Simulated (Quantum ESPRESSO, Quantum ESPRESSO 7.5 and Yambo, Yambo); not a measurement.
# Sb (buckled honeycomb monolayer): G0W0 with and without spin-orbit coupling

Wanted: the effect of spin-orbit coupling on the quasiparticle gap of Sb (buckled honeycomb monolayer).

Program: Quantum ESPRESSO 7.5 and Yambo 5.3.0. Level of theory: PBE and many-body steps on it, plane waves. Results are calculated unless marked as measured.

**What was measured.**

- Gap 2.21 eV: optical gap from PL emission peak; photoluminescence, 355 nm excitation; monolayer (antimonene on antimony oxide after hydrogen reduction) (“Ultrathin high-κ antimony oxide single crystals”, 2020, pmc:7237679).

This is a report of a sequence of runs, with most program output left out.

**1. The structure**

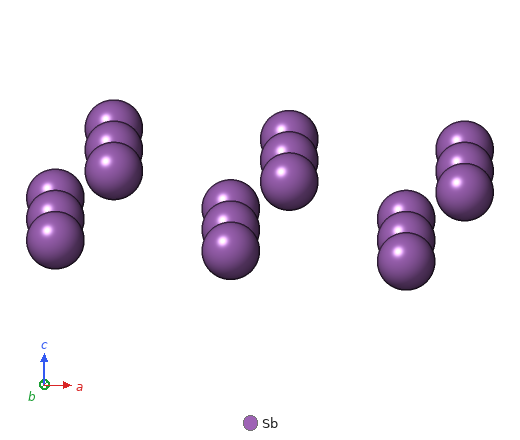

The starting structure, seen nearly edge on (antimony purple). 3×3×1 cells are drawn.

The cell holds 2 atoms: 2 Sb. Its edges and angles: a = 4.127 Å, b = 4.127 Å, c = 14.000 Å, α = 90.0°, β = 90.0°, γ = 120.0°. Vacuum lies along c.

The structure was relaxed with PBE. The runs that relaxed it are not among those shown. Spin-orbit coupling is left out unless a step names it.

**2. Empty states on the mesh, 6×6×1 mesh, 135 bands**

This step: Quantum ESPRESSO 7.5; DFT, PBE, plane waves, norm-conserving pseudopotentials.

The sums over transitions need many empty states on a uniform mesh; this step solves for them.

File pw.in:

```
&control
  calculation = 'nscf'
  prefix = 'x'
  outdir = 'o'
  pseudo_dir = 'pseudo'
/
&system
  ibrav = 0
  nat = 2
  ntyp = 1
  ecutwfc = 88.0
  nbnd = 135
  force_symmorphic = .true.
/
&electrons
  conv_thr = 1e-9
  electron_maxstep = 80
  diago_full_acc = .true.
  diago_thr_init = 5e-6
/
ATOMIC_SPECIES
  Sb 121.76 Sb.upf
CELL_PARAMETERS angstrom
  4.1272254436 0.0000000001 0.0000000000
  -2.0636127219 3.5742820813 0.0000000000
  0.0000000000 0.0000000000 14.0000000000
ATOMIC_POSITIONS crystal
  Sb 0.3333333333 0.6666666667 0.4415848827
  Sb 0.6666666667 0.3333333333 0.5584151173
K_POINTS automatic
  6 6 1 0 0 0
```

Started as:

```console
$ OMP_NUM_THREADS=1 mpirun -n 4 pw.x -nk 4 -in pw.in > pw.out
```

Elapsed: 51 s, on 4 MPI ranks of Arm Neoverse V1, shared host; peak memory 1.2 GiB.

Numbers from this step:

```yaml
gap: 1.314 eV
k_of_the_valence_top: 0, 0, 0
k_of_the_conduction_bottom: 0, 0.3333, 0
least_direct_gap: 1.578 eV
k_points_computed: 7
lowest_point_of_the_top_converged_band_above_the_valence_top: 37.77 eV
```

On this mesh the gap is 1.314 eV.

The density comes from a self-consistent run that is not shown.

**3. Conversion and set-up**

This step: Yambo 5.3.0; conversion and set-up on PBE, plane waves, norm-conserving pseudopotentials.

The states are converted to the many-body program's format and the q mesh is built.

Started as:

```console
$ (cd o/x.save; p2y > p2y.log; mv SAVE ../..); yambo > setup.log
```

**4. Scalar-relativistic**

G0W0 replaces the xc potential by the self-energy, built once from these orbitals. Only a window of levels is corrected, while the sums run over the empty bands that the input names.

This step: G0W0 on PBE, plane waves, norm-conserving pseudopotentials.

File gw1.in:

```
HF_and_locXC
gw0
dyson
ppa
em1d
rim_cut
rim_w
RandQpts= 3000000
RandGvec= 100 RL
CUTGeo= "slab z"
RandGvecW= 9 RL
EXXRLvcs= 88 Ry
VXCRLvcs= 352 Ry
Chimod= "HARTREE"
% BndsRnXp
 1 | 135 |
%
NGsBlkXp= 8 Ry
% LongDrXp
 1 | 1 | 0 |
%
% GbndRnge
 1 | 135 |
%
DysSolver= "n"
ExtendOut
PPAPntXp= 27.21138 eV
% QPkrange
 1 | 1 | 22 | 25 |
 3 | 3 | 22 | 25 |
%
```

Started as:

```console
$ OMP_NUM_THREADS=1 mpirun -n 4 yambo -F gw1.in -J gw1 -C gw1 > gw1.log
```

Numbers from this step:

| Item | Value |
| --- | --- |
| G0W0 gap on the points computed | 2.114 eV |
| starting gap on the mesh | 1.314 eV |
| k of the valence top | 0, 0, 0 |
| k of the conduction bottom | 0, 0.3333, 0 |
| least direct G0W0 gap on the computed points | 2.615 eV |
| Z at the valence top | 0.7337 |
| Z at the conduction bottom | 0.7388 |

The gap on the mesh goes from 1.31 eV to 2.11 eV, a correction of +0.80 eV.

**5. Empty states on the mesh, 6×6×1 mesh, 270 bands**

This step: Quantum ESPRESSO 7.5; DFT, PBE with spin-orbit coupling, plane waves, norm-conserving pseudopotentials.

Changes to pw.in since step 2:

```diff
@@ -11,4 +11,6 @@
   ecutwfc = 88.0
-  nbnd = 135
+  nbnd = 270
   force_symmorphic = .true.
+  noncolin = .true.
+  lspinorb = .true.
 /
```

Started as:

```console
$ OMP_NUM_THREADS=1 mpirun -n 4 pw.x -nk 4 -in pw.in > pw.out
```

Run time: 5.4 min. Hardware: 4 MPI ranks; peak memory 3.8 GiB.

Numbers from this step:

```
gap                                                           : 1.041 eV
k of the valence top                                          : 0, 0, 0
k of the conduction bottom                                    : 0, 0.3333, 0
least direct gap                                              : 1.249 eV
k points computed                                             : 7
lowest point of the top converged band, above the valence top : 37.50 eV
```

On this mesh the gap is 1.041 eV.

The density comes from a self-consistent run that is not shown, made with spin-orbit coupling and fully relativistic files.

**6. Conversion and set-up**

This step: Yambo 5.3.0; conversion and set-up on PBE with spin-orbit coupling, plane waves, norm-conserving pseudopotentials.

Started as:

```console
$ (cd o/x.save; p2y > p2y.log; mv SAVE ../..); yambo > setup.log
```

**7. With spin-orbit coupling**

This step: G0W0 on PBE with spin-orbit coupling, plane waves, norm-conserving pseudopotentials.

File gw3.in:

```
HF_and_locXC
gw0
dyson
ppa
em1d
rim_cut
rim_w
RandQpts= 3000000
RandGvec= 100 RL
CUTGeo= "slab z"
RandGvecW= 9 RL
EXXRLvcs= 88 Ry
VXCRLvcs= 352 Ry
Chimod= "HARTREE"
% BndsRnXp
 1 | 270 |
%
NGsBlkXp= 8 Ry
% LongDrXp
 1 | 1 | 0 |
%
% GbndRnge
 1 | 270 |
%
DysSolver= "n"
ExtendOut
PPAPntXp= 27.21138 eV
% QPkrange
 1 | 1 | 43 | 50 |
 3 | 3 | 43 | 50 |
%
```

Started as:

```console
$ OMP_NUM_THREADS=1 mpirun -n 4 yambo -F gw3.in -J gw3 -C gw3 > gw3.log
```

Numbers from this step:

* G0W0 gap on the points computed: 1.794 eV
* starting gap on the mesh: 1.041 eV
* k of the valence top: 0, 0, 0
* k of the conduction bottom: 0, 0.3333, 0
* least direct G0W0 gap on the computed points: 2.244 eV
* Z at the valence top: 0.7279
* Z at the conduction bottom: 0.7308

Against G0W0 in Yambo (6×6×1 mesh, 135 bands, screening to 108.8 eV, Godby-Needs plasmon pole), the gap moves by −0.320 eV.

**8. The runs together**

```
                     run   mesh  bands  screening cutoff (eV)  DFT gap (eV)  gap on the mesh (eV)  direct (eV)
     scalar-relativistic  6×6×1    135                  108.8         1.314                 2.114        2.615
with spin-orbit coupling  6×6×1    270                  108.8         1.041                 1.794        2.244
```

**9. Results**

```json
{"scalar-relativistic": "2.114 eV", "with spin-orbit coupling": "1.794 eV", "known limits": "not at the basis limit; no spin-orbit coupling in some runs"}
```

**Reading.** With spin-orbit coupling: −0.320 eV against scalar-relativistic, −0.273 eV of it in the start. Against experiment, by with spin-orbit coupling: the direct gap of 2.24 eV lies +0.03 eV from the measured 2.21 eV (exciton, 2020). An exciton line or allowed optical edge lies below the quasiparticle gap by the binding energy; a forbidden edge can push the onset above it. The computed sheet is free-standing; a substrate or cover screens it further and lowers both gap and binding, while the exciton line moves little. These are gaps on the mesh, at modest bands and cutoff. The calculation has static nuclei and no excitons; a measured gap holds zero-point and thermal motion, which mostly lowers it. Bands and cutoff are finite, so the gap is not at the basis limit. The miss can reach some tenths of an eV and take either sign; the mesh is an error of its own. In the G0W0 runs levels were corrected at 2 k points alone, so a gap called «on the mesh» is the least over those, and an edge elsewhere would be missed.

[Paths, hosts, dates, memory and timing lines, banners, echoed tables and standing remarks are left out of the program output.]

[Logs are printed without paths, hosts, clocks, repeated set-up lines and the standing remarks that a program may print on its own settings, such as how far it seeks lower states.]

[Runs of the session that timed out or met a known fault of the program may be left out.]

[Hosts, paths, dates, database ids (printed as entryN), source tags and the programs' standing remarks are cut or masked in the printed files.]
